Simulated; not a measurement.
# H_i (6-fold void) (+1) in a 48-atom cell of CaWO4 (I4_1/a), part 2 of 2

Wanted: the geometry of H_i (6-fold void) at charge +1 in CaWO4 (I4_1/a), and the states that it brings. We take a cell of 48 host atoms with 1 H put in.

Plane-wave PAW DFT, PBEsol; relaxation and single points of a defect supercell at fixed charge in a uniform background.

So far. Step 2 (Relaxing the atoms, PBEsol): Among the atoms that came to bonding distance: O37–H49 1.00 Å (from 2.08).

## Step 3: Levels and charges at this geometry

Level of this step: plane-wave PAW DFT, PBEsol; single point of a charged defect supercell on the structure relaxed with PBEsol.

This run also reports how far each state near the gap is spread.

The input, qp1.point/input.yaml:

```yaml
crystal:
  checkpoint: "../qp1.relax_smeared.run"
  host: checkpoint
total_charge: 1
basis:
  ecutwfc: 420
  xc_grid: 2
hamiltonian:
  xc: pbesol
kpoints:
  mp_grid: { grid: [1, 1, 1] }
scf:
  occupations: { method: fermi_dirac, width: 0.01 }
  max_iter: 100
output:
  forces: true
  eigenvalues: true
  charged_corrections:
    epsilon: [3.9, 3.9, 3.98]
    static_epsilon: [12.13, 12.13, 10.21]
    defect_position: [0.25, 0.25, 0.035065]
  eigenstates: { localisation: true }
  populations: true
  band_densities: [{ bands: [v1, v1] }, { bands: [c1, c1] }]
  write_density: true
  write_potential: true
  volumetric_format: npy
checkpoint:
  read: "../qp1.relax_smeared.run"
  write: "../qp1.point.run"
  compress: false
  write_wavefunctions: false
  write_every: 100000
```

On the command line:

```
dft run input.yaml --threads 4 --pin off --max-ram 7536MiB --backend cpu --events-out ev --progress --plain --runs-dir out
```

Numbers of over 12 decimals in the logs are rounded to 6 here.

The program printed:

```text
[...]
crystal.checkpoint: the structure is that of <dir>, a `relax` run, at its step 17: its result, under pbesol at a charge of 1 e; 49 atoms read, 0 with a starting moment; crystal.structure_sha256 for this input is
[...]
Crystal: 49 atoms, lattice volume = 614.066 Å³
Basis set: ecut = 420 eV, 12061 PW (Γ), exchange–correlation on 100×100×160 points (8 copies of the dense FFT grid, shifted against one another)
Bands: 241, of which v1, the nominal top of the filled ones, is band 192 counted from 1 (191 counted from 0)
Symmetry: 1 space group operations
[...]
k-points: 1
[...]
SCF iter   1: F=—  HF=-114421.175859 eV  |F-HF|=—  |Δ(HF+E_count)|=         —  Δρ=2.74e-6  dr2=3.99e-8  ethr=3.28e-11  ⟨swp⟩=4.0  Hψ=596  notcnv=0
[...]
SCF iter   2: F=-114421.175859 eV  HF=-114421.175859 eV  |F-HF|=7.42e-10  |Δ(HF+E_count)|=   2.01e-9  Δρ=1.18e-6  dr2=9.85e-9  ethr=1.04e-11  ⟨swp⟩=9.0  Hψ=1435  notcnv=0
SCF 1 converged in 2 iterations: F = -114421.175859 eV  dr2 = 9.85e-9
[...]
SCF converged after 2 iterations
Free energy (F): -114421.175859 eV
[...]
Internal energy: -114421.175859 eV  (E = F + TS)
E sigma→0 (E₀):  -114421.175859 eV
Fermi energy:    9.164214 eV
[...]
--- Forces (eV/Å), atoms counted from 1 ---
  atom   1  Ca    -0.00063626     0.00031079    -0.00011386
  atom   2  Ca    -0.00017897     0.00000356     0.00091010
  [... 6 atoms left out ...]
  atom   9  W     -0.00270214     0.00096229     0.00246800
  [... 3 atoms left out ...]
  atom  13  W      0.00062237    -0.00135478    -0.00395665
  [... 2 atoms left out ...]
  atom  16  W      0.00127764     0.00490486    -0.00394440
  atom  17  O      0.00005091    -0.00083228     0.00103046
  [... 3 atoms left out ...]
  atom  21  O     -0.00033210     0.00053328     0.00152155
  [... 11 atoms left out ...]
  atom  33  O      0.00201142     0.00056394     0.00124320
  [... 3 atoms left out ...]
  atom  37  O     -0.00100562    -0.00023726    -0.00652219
  [... 4 atoms left out ...]
  atom  42  O      0.00107521     0.00182230     0.00099375
  [... 3 atoms left out ...]
  atom  46  O     -0.00296549    -0.00199040     0.00183562
  [... 2 atoms left out ...]
  atom  49  H      0.00038844     0.00061781     0.00319092
  max |Σ_I F_I| component: 5.67e-5 eV/Å
[...]
F Makov-Payne    = n/a  (the rows are of the electrons' constant alone; dft place-levels tells what screens the charge)
[...]
--- Band table (eV) ---
[...]
--- Löwdin populations: 49 sites ---
  site symbol       q [e]
     0     Ca      8.2935
     1     Ca      8.2954
  [... 6 atoms left out ...]
     8      W     12.1916
  [... 3 atoms left out ...]
    12      W     12.2307
  [... 2 atoms left out ...]
    15      W     12.2450
    16      O      6.7730
  [... 3 atoms left out ...]
    20      O      6.7719
  [... 11 atoms left out ...]
    32      O      6.6809
  [... 3 atoms left out ...]
    36      O      6.7023
  [... 4 atoms left out ...]
    41      O      6.7516
  [... 3 atoms left out ...]
    45      O      6.7313
  [... 2 atoms left out ...]
    48      H      0.6584
  spilling = 0.007766 (of n_electrons = 384.000000)
--- Band densities, each state counted as filled ---
  window                                       electrons  max residual (eV)  cut levels
  bands: [v1, v1]                               2.000000             3.0e-9           0
  bands: [c1, c1]                               2.000000             3.5e-5           0
```

Elapsed: 2.4 s, on 4 threads of Intel Xeon Platinum 8488C (Sapphire Rapids), shared host; peak memory 0.81 GiB.

From eigenstates.tsv, first k-point; energies on the run's zero. The participation number counts the atoms that a state is spread over, of 49; bands count from 0.

```tsv
spin	band	energy (eV)	occupation	participation	largest share on	share
both	186	7.107	2.00	21.2	O32	0.10
both	187	7.151	2.00	18.0	O42	0.10
both	188	7.378	2.00	13.9	O40	0.14
both	189	7.431	2.00	20.0	O32	0.12
both	190	7.449	2.00	16.9	O17	0.11
both	191	7.500	2.00	12.1	O35	0.11
both	192	10.829	0.00	3.4	W9	0.51
both	193	11.427	0.00	4.7	W9	0.42
both	194	11.534	0.00	6.9	W16	0.34
both	195	11.660	0.00	5.2	W14	0.41
both	196	11.740	0.00	15.7	W10	0.12
```

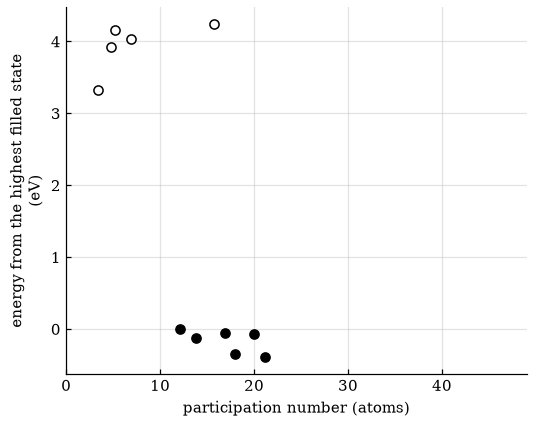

States next to the filling edge at the first k-point: energy against spread. Filled marks are occupied, open marks empty.

Under PBEsol at the zone centre alone, the highest filled state is spread over 12 of 49 atoms, and the lowest empty one, 3.33 eV above it, is spread over 3 of 49 atoms.

Valence electrons by atom (Löwdin), nearest atoms first, with the excess over far atoms of the same element, which can also hold differences between inequivalent host sites (the log counts sites from 0):

```tsv
atom	distance from the centre (Å)	electrons	excess
H49	1.17	0.658	-
O21	1.81	6.772	0.008
O37	2.00	6.702	-0.062
O17	2.13	6.773	0.009
O33	2.15	6.681	-0.083
O42	2.27	6.752	-0.012
O46	2.35	6.731	-0.033
W16	2.65	12.245	0.021
```

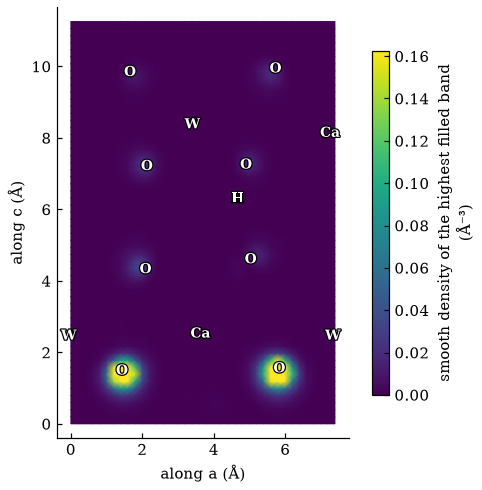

Smooth density of the highest filled band in the ac plane at fractional y = 0.250, through the centre, with atoms of Ca and W and O and H within 0.45 Å of it.

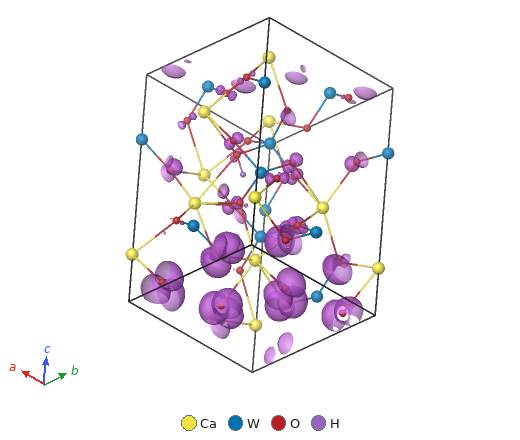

Surface of smooth density of the highest filled band = 0.018 Å⁻³, which holds about 70 % of the integral of its size.

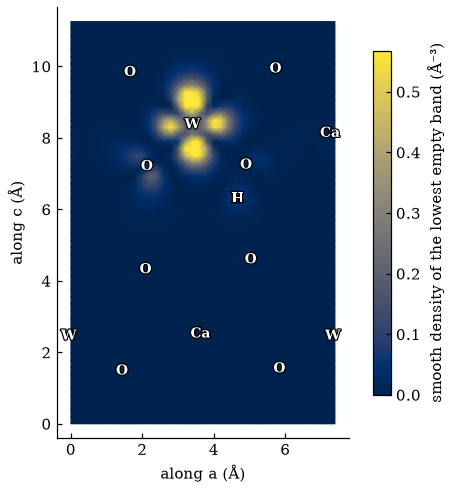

Smooth density of the lowest empty band in the ac plane at fractional y = 0.250, through the centre, with atoms of Ca and W and O and H within 0.45 Å of it.

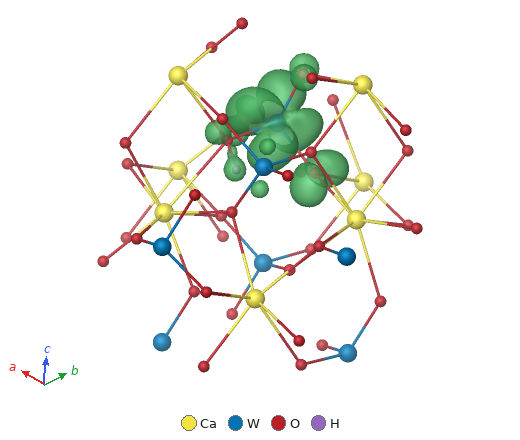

Surface of smooth density of the lowest empty band = 0.036 Å⁻³, which holds about 70 % of the integral of its size. Atoms within 5.5 Å of the centre are drawn.

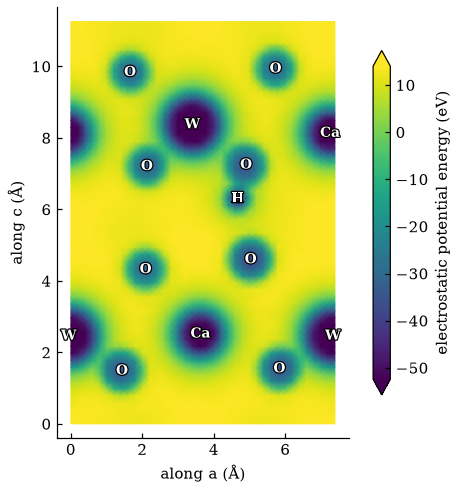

Electrostatic potential energy in the ac plane at fractional y = 0.250, through the centre, with atoms of Ca and W and O and H within 0.45 Å of it. With pseudopotentials it is smooth inside the atoms' cores, unlike the true potential.

From the caveats of place-levels on the PBEsol run of this state at the zone centre alone, each cut to its opening words:

- charge +1: it parts from the run at its places by a charge that spreads by about 1.5 Å along one vector (1.3 Å or more is wide), by its potential at epsilon [3.9, 3.9, [...]
- charge +1: its only k-point is the zone centre, where a defect's energies can be off by tenths of an eV or more
- charge +1: its alignment with the host at atomic sites is doubtful: the mean over the far sites moves by +0.0662 eV from their farther parts to their nearer, more than [...]
- charge +1: the far atoms show a dipole or second moment of the defect's charge, for which the correction takes or leaves out 0.117 eV: further moments aren't read, and [...]
- charge +1: its displacements don't fall off away from the defect: farther atoms stand 0.053 Å off the host's places

## Step 4: Results

* charge: +1
* total moment: none, the run has no spin polarisation
* energy gained in the first finished relaxation of this state as set up: 5.86 eV, from the start as set up
* largest displacement from the places given at the start: 1.18 Å
* neighbours of H49: O 1.00, O 1.77, W 2.37, Ca 2.37, W 2.43, O 2.44 Å
* highest filled state at the first k-point: spread over 12 of 49 atoms
* lowest empty state at the first k-point: 3.33 eV above it, spread over 3 of 49 atoms

What this shows: At charge +1 the cell relaxes by 5.86 eV from its start (a figure that depends in part on that start) in its first finished relaxation; after the last one (PBEsol) atoms stand up to 1.18 Å from the places given at the start; at the first k-point the highest filled state is spread over 12 of 49 atoms and the lowest empty one lies 3.33 eV above it. place-levels (PBEsol) holds charge +1 at 0 μB. The energy fell by 5.858 eV from the randomly displaced start; against the sites as typed, H49 ends farthest off, by 1.18 Å, once the mean shift is taken out. H49 ends 1.17 Å from where it was put, so the defect's name tells the start alone. Against a neutral run at the same places, place-levels reads the difference in charge as wide (1.50 Å where it is widest against the cell, wide from 1.28 Å); the carrier so read can be that of either run. Keep in mind: sampling at the zone centre alone can move energies of charged and open-shell states by tenths of an eV or more in cells of this size; the images are only 7.4 Å apart; PBEsol makes the gap too small and tends to spread out bound carriers; spin–orbit coupling, which can matter with heavy atoms, is left out.

[Logs are printed without paths, hosts, clocks, repeated set-up lines and the standing remarks that a program may print on its own settings, such as how far it seeks lower states.]

[Hosts, paths, dates, database ids (printed as entryN), source tags and the programs' standing remarks are cut or masked in the printed files.]

[A defect's name tells the site on which it was built; relaxed atoms can leave that site.]

[For some hosts the program warned that the k-mesh of the response run may be too coarse for force constants and the static dielectric constant; such warnings are not shown here.]
